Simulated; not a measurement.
# Run report: MoSi$_{2}$, geometry relaxation (part 1 of 3)

The run: geometry relaxation of MoSi$_{2}$ (slab, 24 atoms in the cell). Method and program: DFT PBE+D3(BJ), scalar-relativistic, plane waves, PAW, no spin polarisation.

The structure derives from an entry of the Crystallography Open Database. The input holds or restrains some coordinates. Forces given for the steps count only the free coordinates. It belongs to a series of runs on one base structure; here: clean slab, lower half held. Figures and captions count atoms from 1; the log counts them from 0 in places.

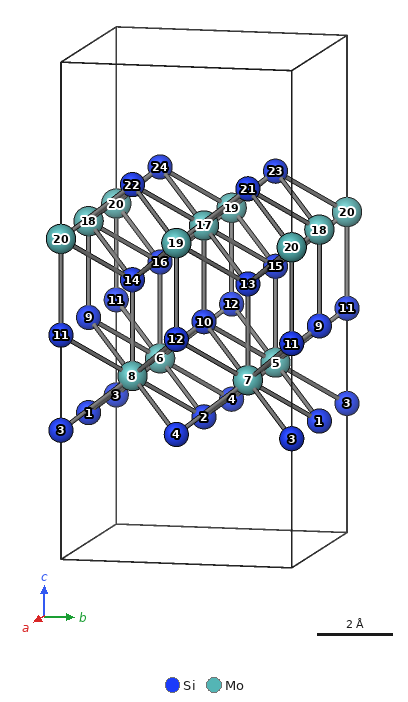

The structure as given in the input (ball-and-stick view of the cell of the calculation, with the vacuum cut short, seen slightly off an axis; atoms are numbered from 1 in the order of the input). An atom can appear more than once, as a periodic image.

## Results in brief

```csv
quantity,value
outcome,converged under the restraints of the input
electrons treated,176
free energy,−49831.2187 eV
"work function, top face",4.46 eV
"work function, bottom face",4.50 eV
Fermi energy,2.438 eV
gap on the k-point mesh,none (metallic)
final volume,948.74 Å³
work function (upper face),4.46 eV
"largest force (length of the vector) at the end, held atoms and coordinates included",0.402 eV/Å
hardware,"4 threads of Intel Xeon (Sapphire Rapids), 32 GiB of memory available, shared host"
wall time,56 s (CPU time 3.7 min)
peak memory,2.4 GiB
```

## Notes

The program warns: the exchange-correlation potential is rough where the density is thin.

## The input
```yaml
crystal:
  lattice:
    - [6.3569396825, 0.0, 0.0]
    - [0.0, 6.3569396825, 0.0]
    - [0.0, 0.0, 23.4773730952]
  atoms:
    - { symbol: Si, position: [0.5, 0.0, 0.3620507271] }
    - { symbol: Si, position: [0.5, 0.5, 0.3620507271] }
    - { symbol: Si, position: [0.0, 0.0, 0.3620507271] }
    - { symbol: Si, position: [0.0, 0.5, 0.3620507271] }
    - { symbol: Mo, position: [0.25, 0.75, 0.4169811235] }
    - { symbol: Mo, position: [0.25, 0.25, 0.4169811235] }
    - { symbol: Mo, position: [0.75, 0.75, 0.4169811235] }
    - { symbol: Mo, position: [0.75, 0.25, 0.4169811235] }
    - { symbol: Si, position: [0.5, 0.0, 0.47191152] }
    - { symbol: Si, position: [0.5, 0.5, 0.47191152] }
    - { symbol: Si, position: [0.0, 0.0, 0.47191152] }
    - { symbol: Si, position: [0.0, 0.5, 0.47191152] }
    - { symbol: Si, position: [0.75, 0.75, 0.52808848] }
    - { symbol: Si, position: [0.75, 0.25, 0.52808848] }
    - { symbol: Si, position: [0.25, 0.75, 0.52808848] }
    - { symbol: Si, position: [0.25, 0.25, 0.52808848] }
    - { symbol: Mo, position: [0.5, 0.5, 0.5830188765] }
    - { symbol: Mo, position: [0.5, 0.0, 0.5830188765] }
    - { symbol: Mo, position: [0.0, 0.5, 0.5830188765] }
    - { symbol: Mo, position: [0.0, 0.0, 0.5830188765] }
    - { symbol: Si, position: [0.75, 0.75, 0.6379492729] }
    - { symbol: Si, position: [0.75, 0.25, 0.6379492729] }
    - { symbol: Si, position: [0.25, 0.75, 0.6379492729] }
    - { symbol: Si, position: [0.25, 0.25, 0.6379492729] }
basis:
  ecutwfc: 420
kpoints:
  mp_grid: { grid: [5, 5, 1] }
hamiltonian:
  xc: pbe
  dispersion: d3bj
scf:
  occupations: { method: gaussian, width: 0.1 }
output:
  forces: true
  eigenvalues: true
  write_density: true
  write_potential: true
  elf: true
  volumetric_format: npy
relax:
  adjacent_minimum: "off"
  f_tol: 0.03
  max_steps: 70
  constraints: [{ sites: [0, 1, 2, 3, 4, 5, 6, 7, 8, 9, 10, 11] }]
efield:
  axis: 3
  dipole_correction: true
  ramp_width: 0.04
```

Launched with:
```bash
dft run input.yaml --threads 4 --pin off --max-ram 10240MiB --backend cpu --events-out ev --progress --plain --runs-dir out
```

## The program's output
```
Engine: dft, x86_64-unknown-linux-gnu
Pseudopotentials: kind: paw
Pseudopotential: Si, paw, valence charge 4, recommended cutoff 420 eV (normal), Si.paw
Pseudopotential: Mo, paw, valence charge 14, recommended cutoff 420 eV (normal), Mo.paw
Functional definition: PBE
  parameter kappa = 0.804
  parameter beta = 0.06672455060314922
  exchange = pbe_x(kappa = kappa, mu = beta*pi^2/3)
  correlation = pbe_c(beta = beta)
Crystal: 24 atoms, lattice volume = 948.737 Å³
Basis set: ecut = 420 eV, 18539 PW (Γ), exchange–correlation on 90×90×320 points (8 copies of the dense FFT grid, shifted against one another)
Bands: 112, of which v1, the nominal top of the filled ones, is band 88 counted from 1 (87 counted from 0)
Symmetry: 32 space group operations
k-points: 6 of 25
Non-local potential: Si, projectors of the file, l = 0: 2, l = 1: 2, l = 2: 2
Non-local potential: Mo, projectors of the file, l = 0: 3, l = 1: 2, l = 2: 2, l = 3: 1
PAW form: soft (Blöchl's): semilocal exchange-correlation on the pseudo side does not see the compensation charge
PAW one-centre angular grid: Si, 110 points (default); XC on 64 Gauss nodes
PAW one-centre angular grid: Mo, 590 points (default); XC on 64 Gauss nodes
Initial density: superposition of atomic densities (neutral atoms: chi_scale 0, normalization atom), corrected by the library's trained network
Initial wavefunctions: pseudopotential atomic-orbital guess
Functional: x = pbe(κ = 0.804, μ = 0.2195149727645171), c = pbe(β = 0.06672455060314922)
SCF iter   1: F=—  HF=-49831.131609 eV  |F-HF|=—  |Δ(HF+E_count)|=         —  Δρ=3.82e-3  dr2=2.92e-1  ethr=1.77e-3  p=0.000 e·Å  D=9.37e-14 V/Å  ΔV_dip=-0.00 eV  dr2_dipole=7.00e-10  V_vac-E_F(+/−)=5.00/5.00 eV  ⟨swp⟩=11.2  Hψ=3971  notcnv=0  defer=5
efield: sawtooth ramp at fractional position 0.9800 (placed from the atoms, in the widest stretch of the axis that holds none; the zero of the levels goes with the place), width 0.0400; the density the first Hamiltonian is built on has a dipole p = 0.000 e·Å; the dipole correction subtracts the counter field D = 9.37e-14 V/Å, which shifts the + side's vacuum level by -0.00 eV against the − side's; the planar-averaged density in the ramp window peaks in size at 2.9e-5 e/Å³
preconditioner: auto → LDOS  [metal: Δε(μ)=0.019 eV  Ē_g=6.314 eV  σ=0.100 eV  W_gap=0.10  n_scr=130 (ndim 8)  ℏωp=12.8 eV  f_vac=0.562  D(μ)=13.02/eV (n_scr^D=66)  β→1.0]
SCF iter   2: F=—  HF=-49831.114091 eV  |F-HF|=—  |Δ(HF+E_count)|=   1.75e-2  Δρ=1.17e-3  dr2=3.59e-2  ethr=1.66e-4  p=0.000 e·Å  D=1.72e-6 V/Å  ΔV_dip=-0.00 eV  dr2_dipole=2.11e-8  V_vac-E_F(+/−)=4.55/4.55 eV  ⟨swp⟩=2.2  Hψ=1053  notcnv=0  defer=20
SCF iter   3: F=—  HF=-49831.114501 eV  |F-HF|=—  |Δ(HF+E_count)|=   4.10e-4  Δρ=4.76e-4  dr2=7.72e-3  ethr=2.04e-5  p=-0.000 e·Å  D=-4.18e-6 V/Å  ΔV_dip=0.00 eV  dr2_dipole=8.57e-9  V_vac-E_F(+/−)=4.54/4.54 eV  ⟨swp⟩=2.2  Hψ=892  notcnv=0  defer=20
SCF iter   4: F=—  HF=-49831.113683 eV  |F-HF|=—  |Δ(HF+E_count)|=   8.18e-4  Δρ=1.52e-4  dr2=5.27e-4  ethr=4.38e-6  p=-0.000 e·Å  D=-1.22e-6 V/Å  ΔV_dip=0.00 eV  dr2_dipole=1.67e-9  V_vac-E_F(+/−)=4.52/4.52 eV  ⟨swp⟩=3.0  Hψ=1120  notcnv=0  defer=20
SCF iter   5: F=—  HF=-49831.113652 eV  |F-HF|=—  |Δ(HF+E_count)|=   3.05e-5  Δρ=5.61e-5  dr2=9.61e-5  ethr=3.00e-7  p=-0.000 e·Å  D=-5.25e-7 V/Å  ΔV_dip=0.00 eV  dr2_dipole=3.10e-11  V_vac-E_F(+/−)=4.51/4.51 eV  ⟨swp⟩=2.3  Hψ=1001  notcnv=0  defer=20
SCF iter   6: F=-49831.113657 eV  HF=-49831.113656 eV  |F-HF|=1.36e-6  |Δ(HF+E_count)|=   3.57e-6  Δρ=9.83e-6  dr2=1.89e-6  ethr=1.28e-8  p=-0.000 e·Å  D=-2.08e-7 V/Å  ΔV_dip=0.00 eV  dr2_dipole=1.70e-11  V_vac-E_F(+/−)=4.50/4.50 eV  ⟨swp⟩=28.5  Hψ=8756  notcnv=0
SCF 1 converged in 6 iterations: F = -49831.113657 eV  dr2 = 1.89e-6
  greatest PAW one-centre occupation: 0.998 electrons in one spin orbital (limit 2), on the Mo atom at site 7 (counted from 0), in its partial waves of l = 0
relax step   1: F+E_penalty+E_count = -49831.11365731 eV  Δ(F+E_penalty+E_count) = +0.000e0 eV  max|allowed force component| = 3.908e-1 eV/Å  Δτ_max = 0.0000 Å  (6 SCF iters, dr2 threshold 2.25e-5 eV, accepted)
Initial density: handed on by an earlier stage of this run
Initial wavefunctions: those handed on with the density
iter 1 solved again at ethr=1.78e-4 eV; its pass at ethr=3.10e-3 eV (dr2=3.13e-1 eV) is discarded
SCF iter   1: F=—  HF=-49831.240182 eV  |F-HF|=—  |Δ(HF+E_count)|=         —  Δρ=2.97e-3  dr2=3.10e-1  ethr=1.78e-4  p=-0.000 e·Å  D=-4.88e-7 V/Å  ΔV_dip=0.00 eV  dr2_dipole=2.80e-2  V_vac-E_F(+/−)=4.53/4.53 eV  ⟨swp⟩=2.0  Hψ=2200  notcnv=0  defer=96
efield: sawtooth ramp at fractional position 0.9800 (handed on by an earlier solve), width 0.0400; the density the first Hamiltonian is built on has a dipole p = -0.000 e·Å; the dipole correction subtracts the counter field D = -4.88e-7 V/Å, which shifts the + side's vacuum level by +0.00 eV against the − side's; the planar-averaged density in the ramp window peaks in size at 1.6e-6 e/Å³
preconditioner: auto → LDOS  [metal: Δε(μ)=0.051 eV  Ē_g=6.372 eV  σ=0.100 eV  W_gap=0.28  n_scr=130 (ndim 8)  ℏωp=12.8 eV  f_vac=0.569  D(μ)=12.24/eV (n_scr^D=66)  β→1.0]
SCF iter   2: F=—  HF=-49831.216704 eV  |F-HF|=—  |Δ(HF+E_count)|=   2.35e-2  Δρ=1.11e-3  dr2=4.78e-2  ethr=1.76e-4  p=0.006 e·Å  D=1.07e-3 V/Å  ΔV_dip=-0.03 eV  dr2_dipole=2.27e-3  V_vac-E_F(+/−)=4.47/4.50 eV  ⟨swp⟩=2.0  Hψ=847  notcnv=0  defer=96
SCF iter   3: F=—  HF=-49831.210787 eV  |F-HF|=—  |Δ(HF+E_count)|=   5.92e-3  Δρ=4.41e-4  dr2=1.12e-2  ethr=2.72e-5  p=0.004 e·Å  D=8.38e-4 V/Å  ΔV_dip=-0.02 eV  dr2_dipole=1.15e-3  V_vac-E_F(+/−)=4.49/4.51 eV  ⟨swp⟩=3.2  Hψ=1270  notcnv=0  defer=96
SCF iter   4: F=—  HF=-49831.209566 eV  |F-HF|=—  |Δ(HF+E_count)|=   1.22e-3  Δρ=1.22e-4  dr2=4.67e-4  ethr=6.38e-6  p=0.004 e·Å  D=7.55e-4 V/Å  ΔV_dip=-0.02 eV  dr2_dipole=3.07e-5  V_vac-E_F(+/−)=4.49/4.51 eV  ⟨swp⟩=2.2  Hψ=873  notcnv=0  defer=96
SCF iter   5: F=—  HF=-49831.209390 eV  |F-HF|=—  |Δ(HF+E_count)|=   1.76e-4  Δρ=3.07e-5  dr2=2.32e-5  ethr=2.65e-7  p=0.004 e·Å  D=7.59e-4 V/Å  ΔV_dip=-0.02 eV  dr2_dipole=1.47e-8  V_vac-E_F(+/−)=4.49/4.51 eV  ⟨swp⟩=2.0  Hψ=1111  notcnv=0  defer=96
iter 6 did not close the SCF: its close was put off until two iterations running show no level that it waits for move by more than its bar (scf_convergence_deferred on its scf_iter line)
SCF iter   6: F=-49831.209395 eV  HF=-49831.209397 eV  |F-HF|=2.67e-6  |Δ(HF+E_count)|=   6.85e-6  Δρ=9.99e-6  dr2=4.03e-6  ethr=5.42e-9  p=0.004 e·Å  D=7.27e-4 V/Å  ΔV_dip=-0.02 eV  dr2_dipole=8.36e-7  V_vac-E_F(+/−)=4.49/4.51 eV  ⟨swp⟩=29.7  Hψ=7850  notcnv=0
iter 7 did not close the SCF: its close was put off until two iterations running show no level that it waits for move by more than its bar (scf_convergence_deferred on its scf_iter line)
SCF iter   7: F=-49831.209399 eV  HF=-49831.209398 eV  |F-HF|=1.54e-7  |Δ(HF+E_count)|=   1.12e-6  Δρ=3.25e-6  dr2=1.52e-7  ethr=2.29e-9  p=0.004 e·Å  D=7.27e-4 V/Å  ΔV_dip=-0.02 eV  dr2_dipole=7.96e-9  V_vac-E_F(+/−)=4.49/4.51 eV  ⟨swp⟩=12.8  Hψ=6042  notcnv=0
SCF iter   8: F=-49831.209399 eV  HF=-49831.209399 eV  |F-HF|=5.70e-8  |Δ(HF+E_count)|=   1.86e-7  Δρ=1.03e-6  dr2=1.28e-8  ethr=8.63e-11  p=0.004 e·Å  D=7.27e-4 V/Å  ΔV_dip=-0.02 eV  dr2_dipole=2.52e-10  V_vac-E_F(+/−)=4.49/4.51 eV  ⟨swp⟩=10.7  Hψ=5270  notcnv=0
SCF 2 converged in 8 iterations: F = -49831.209399 eV  dr2 = 1.28e-8
  greatest PAW one-centre occupation: 0.998 electrons in one spin orbital (limit 2), on the Mo atom at site 19 (counted from 0), in its partial waves of l = 0
relax step   2: F+E_penalty+E_count = -49831.20939869 eV  Δ(F+E_penalty+E_count) = -9.574e-2 eV  max|allowed force component| = 1.693e-1 eV/Å  Δτ_max = 0.0881 Å  (8 SCF iters, dr2 threshold 9.54e-6 eV, accepted)
SCF iter   1: F=—  HF=-49831.220945 eV  |F-HF|=—  |Δ(HF+E_count)|=         —  Δρ=6.65e-4  dr2=1.03e-2  ethr=1.12e-4  p=0.004 e·Å  D=7.27e-4 V/Å  ΔV_dip=-0.02 eV  dr2_dipole=1.31e-3  V_vac-E_F(+/−)=4.49/4.50 eV  ⟨swp⟩=2.0  Hψ=1153  notcnv=0  defer=86
efield: sawtooth ramp at fractional position 0.9800 (handed on by an earlier solve), width 0.0400; the density the first Hamiltonian is built on has a dipole p = 0.004 e·Å; the dipole correction subtracts the counter field D = 7.27e-4 V/Å, which shifts the + side's vacuum level by -0.02 eV against the − side's; the planar-averaged density in the ramp window peaks in size at 1.3e-6 e/Å³
preconditioner: auto → LDOS  [metal: Δε(μ)=0.046 eV  Ē_g=6.373 eV  σ=0.100 eV  W_gap=0.25  n_scr=130 (ndim 8)  ℏωp=12.8 eV  f_vac=0.569  D(μ)=12.10/eV (n_scr^D=66)  β→1.0]
SCF iter   2: F=—  HF=-49831.219983 eV  |F-HF|=—  |Δ(HF+E_count)|=   9.63e-4  Δρ=4.18e-4  dr2=8.08e-3  ethr=5.87e-6  p=0.009 e·Å  D=1.74e-3 V/Å  ΔV_dip=-0.04 eV  dr2_dipole=1.41e-3  V_vac-E_F(+/−)=4.46/4.50 eV  ⟨swp⟩=3.0  Hψ=1354  notcnv=0  defer=86
SCF iter   3: F=—  HF=-49831.218885 eV  |F-HF|=—  |Δ(HF+E_count)|=   1.10e-3  Δρ=9.45e-5  dr2=1.84e-4  ethr=4.59e-6  p=0.008 e·Å  D=1.56e-3 V/Å  ΔV_dip=-0.04 eV  dr2_dipole=7.92e-6  V_vac-E_F(+/−)=4.46/4.50 eV  ⟨swp⟩=2.0  Hψ=896  notcnv=0  defer=86
SCF iter   4: F=—  HF=-49831.218715 eV  |F-HF|=—  |Δ(HF+E_count)|=   1.71e-4  Δρ=2.28e-5  dr2=1.23e-5  ethr=1.04e-7  p=0.008 e·Å  D=1.58e-3 V/Å  ΔV_dip=-0.04 eV  dr2_dipole=7.64e-7  V_vac-E_F(+/−)=4.46/4.50 eV  ⟨swp⟩=3.2  Hψ=1309  notcnv=0  defer=86
SCF iter   5: F=-49831.218718 eV  HF=-49831.218717 eV  |F-HF|=3.68e-7  |Δ(HF+E_count)|=   2.60e-6  Δρ=8.18e-6  dr2=1.16e-6  ethr=1.02e-9  p=0.008 e·Å  D=1.60e-3 V/Å  ΔV_dip=-0.04 eV  dr2_dipole=1.26e-8  V_vac-E_F(+/−)=4.46/4.50 eV  ⟨swp⟩=26.0  Hψ=7325  notcnv=0
SCF 3 converged in 5 iterations: F = -49831.218718 eV  dr2 = 1.16e-6
relax step   3: F+E_penalty+E_count = -49831.21871758 eV  Δ(F+E_penalty+E_count) = -9.319e-3 eV  max|allowed force component| = 1.018e-2 eV/Å  Δτ_max = 0.0234 Å  (5 SCF iters, dr2 threshold 1.79e-6 eV, accepted)
iter 1 solved again at ethr=6.46e-10 eV; its pass at ethr=3.10e-3 eV (dr2=1.14e-6 eV) is discarded
SCF iter   1: F=—  HF=-49831.218656 eV  |F-HF|=—  |Δ(HF+E_count)|=         —  Δρ=8.19e-6  dr2=1.13e-6  ethr=6.46e-10  p=0.008 e·Å  D=1.60e-3 V/Å  ΔV_dip=-0.04 eV  dr2_dipole=1.06e-8  V_vac-E_F(+/−)=4.46/4.50 eV  ⟨swp⟩=1.0  Hψ=1596  notcnv=0
efield: sawtooth ramp at fractional position 0.9800 (handed on by an earlier solve), width 0.0400; the density the first Hamiltonian is built on has a dipole p = 0.008 e·Å; the dipole correction subtracts the counter field D = 1.60e-3 V/Å, which shifts the + side's vacuum level by -0.04 eV against the − side's; the planar-averaged density in the ramp window peaks in size at 1.3e-6 e/Å³
preconditioner: auto → LDOS  [metal: Δε(μ)=0.039 eV  Ē_g=6.373 eV  σ=0.100 eV  W_gap=0.21  n_scr=130 (ndim 8)  ℏωp=12.8 eV  f_vac=0.569  D(μ)=12.13/eV (n_scr^D=66)  β→1.0]
SCF iter   2: F=—  HF=-49831.218718 eV  |F-HF|=—  |Δ(HF+E_count)|=   6.19e-5  Δρ=3.91e-6  dr2=5.99e-7  ethr=6.40e-10  p=0.008 e·Å  D=1.60e-3 V/Å  ΔV_dip=-0.04 eV  dr2_dipole=1.03e-8  V_vac-E_F(+/−)=4.46/4.50 eV  ⟨swp⟩=2.0  Hψ=975  notcnv=0
SCF iter   3: F=-49831.218718 eV  HF=-49831.218718 eV  |F-HF|=4.03e-8  |Δ(HF+E_count)|=   5.87e-8  Δρ=1.72e-6  dr2=6.54e-8  ethr=5.68e-11  p=0.008 e·Å  D=1.61e-3 V/Å  ΔV_dip=-0.04 eV  dr2_dipole=5.13e-11  V_vac-E_F(+/−)=4.46/4.50 eV  ⟨swp⟩=12.7  Hψ=6061  notcnv=0
SCF 4 converged in 3 iterations: F = -49831.218718 eV  dr2 = 6.54e-8
relax step   4: F+E_penalty+E_count = -49831.21871830 eV  Δ(F+E_penalty+E_count) = -7.175e-7 eV  max|allowed force component| = 1.030e-2 eV/Å  Δτ_max = 0.0000 Å  (3 SCF iters, accepted)
```
